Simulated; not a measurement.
# Single-point calculation of Al$_{2}$B$_{6}$

Al$_{2}$B$_{6}$, computed with RKS PBE0-D4/def2-TZVP.

The geometry comes from this level: PBE0-D4/def2-SVP.

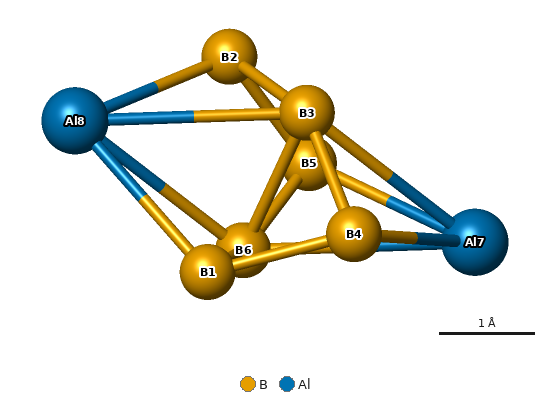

*The input geometry (ball-and-stick view, seen at a tilt; atoms are numbered from 1 in the order of the input). Sticks mark near contacts.*

**The input**
```yaml
crystal:
  periodic: [false, false, false]
  atoms:
    - {symbol: B, position_ang: [0.566574, -1.383119, 0.549405]}
    - {symbol: B, position_ang: [-1.450912, 0.655747, 0.018659]}
    - {symbol: B, position_ang: [-0.030416, 0.588086, 0.705306]}
    - {symbol: B, position_ang: [1.418878, -0.038849, 0.721429]}
    - {symbol: B, position_ang: [-0.534716, 0.765968, -1.289568]}
    - {symbol: B, position_ang: [0.030437, -0.587678, -0.704879]}
    - {symbol: Al, position_ang: [1.565574, 1.287279, -1.005869]}
    - {symbol: Al, position_ang: [-1.565418, -1.287444, 1.005496]}
basis:
  gaussian: {orbitals: def2-TZVP, initial_orbitals: start.molden}
hamiltonian: {xc: pbe0, dispersion: d4}
scf: {omitted_lower_state_checks: [starts]}
output: {orbitals: {seedname: orbitals}}
```

Run on 4 threads of AMD EPYC, 15 GiB of memory available, shared host.

Launch command:
```bash
dft run in.yaml --threads 4 --pin off --events-out ev --progress --plain --max-ram 4787MiB
```

**What the program printed**
```
Functional definition: PBE0
  name "PBE0"
  cite "Adamo & Barone, J. Chem. Phys. 110, 6158 (1999) doi:10.1063/1.478522"
  cite "Perdew, Burke & Ernzerhof, Phys. Rev. Lett. 77, 3865 (1996) doi:10.1103/PhysRevLett.77.3865"
  parent pbe
  parameter a = 0.25
  parameter kappa = 0.804
  parameter beta = 0.06672455060314922
  exchange = (1 - a)*pbe_x(kappa = kappa, mu = beta*pi^2/3) + a*exact_x
  correlation = pbe_c(beta = beta)
these checks for a lower state are left out or cut short: starts
1572 factors; their error is unknown
mean field evaluation 1: about -17109.7759 eV, gradient 2.7e2 eV
mean field evaluation 2: about -17160.5908 eV, gradient 7.3e1 eV
mean field evaluation 4: about -17227.1756 eV, gradient 3.0e1 eV
mean field evaluation 8: about -17234.9353 eV, gradient 2.1e-1 eV
mean field -17234.93540433 eV, -633.3721938503 hartree, gradient 1.7e-5 eV, S^2 0.000000; 0 other end points of the search recorded, 0 dependent functions left out
reference -17234.93543233 eV, -633.3721948794 hartree; 28, 28 occupied and 232, 232 virtual orbitals, 1572 factors
Total energy: -17235.25318139 eV, -633.3838719419 hartree
Checks for a lower state left out: starts
```

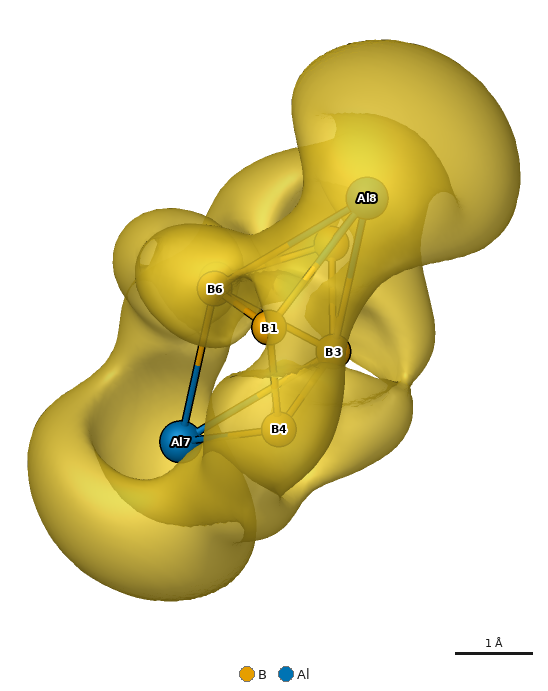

*Isosurface of the ELF at 0.75 (yellow), seen at an oblique angle. Only the valence region is drawn (cores and ρ < 0.01 e/Å³ removed).*

The ELF exceeds this value in one joined region spread over several atoms (Al, B). Profiles from the grid: B–B (1.58 Å): the ELF peaks at about 0.85 between the atoms, which marks a shared electron pair. Al–B (2.18 Å): the ELF peaks at about 0.75 in the valence shell of B, 0.9 Å from its nucleus, and is about 0.65 at the midpoint.

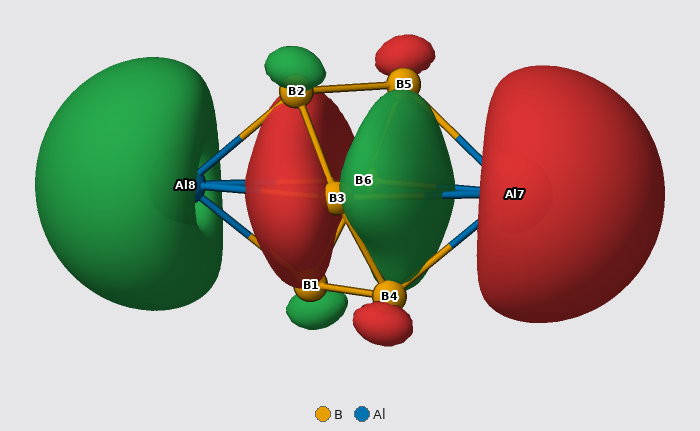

*The HOMO at ±0.08 Å⁻³ᐟ² (green and red are the two phases), seen at a tilt.*

It lies mainly on Al7 (35 %) and Al8 (35 %). Its energy is −6.35 eV.

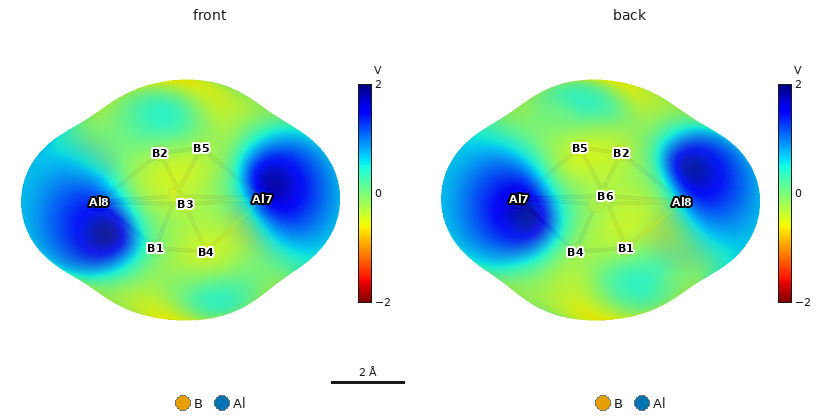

*The electrostatic potential painted on the density surface at 0.002 e/bohr³, seen face on and from behind; red is negative and blue positive.*

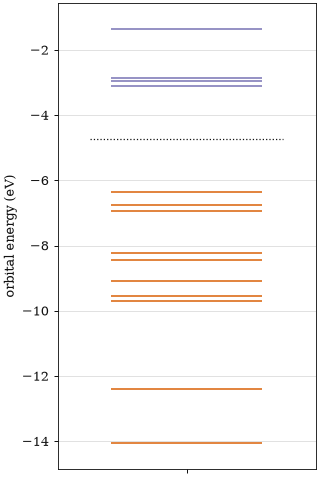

*Orbital energies near the frontier; the dotted line parts filled from empty levels, and levels within 0.02 eV of each other stand side by side.*

Highest filled −6.35 eV, lowest empty −3.11 eV, 3.24 eV apart.

**Results in brief**

| quantity | value |
| --- | --- |
| outcome | converged |
| total energy | −17235.2532 eV |
| mean-field energy | −17234.9354 eV |
| dispersion energy | −0.3177 eV |
| SCF solution under orbital rotations | stable |
| HOMO | −6.35 eV |
| LUMO | −3.11 eV |
| wall time | 2 s (CPU time 7.4 s) |
| peak memory | 0.79 GiB |
